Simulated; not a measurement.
# CuCl: infrared lines

CuCl in the cubic space group F4̄3m, a = 5.208 Å. Zone-centre modes computed with LDA by linear response (a plane-wave cutoff of 420 eV and 9 × 9 × 9 k-points), at the computed lattice constants. Each line is drawn with a width of 6 cm⁻¹, chosen for the plot; the lines are those of transverse modes, and the longitudinal ones of polar modes lie higher.

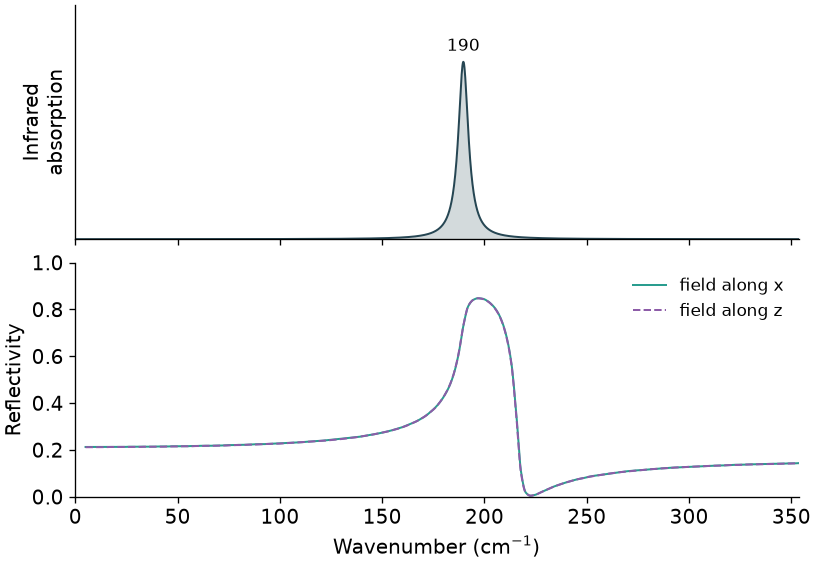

With two atoms in the primitive cell there are 3 optical modes. The two transverse ones lie at 189.7 cm⁻¹; the longitudinal one is lifted by its electric field. With the field along x more than 80 % of the light is reflected from about 190 to 205 cm⁻¹: the reststrahlen band. The reflectivity treats each mode as an oscillator whose damping is assumed to be 2 % of its frequency.

Cost of the run (DFPT phonons, LDA, CuCl, 2 atoms, k-mesh 9×9×9, cutoff 420 eV): 95 s of wall time on 2 threads of Arm Neoverse V2, shared host.
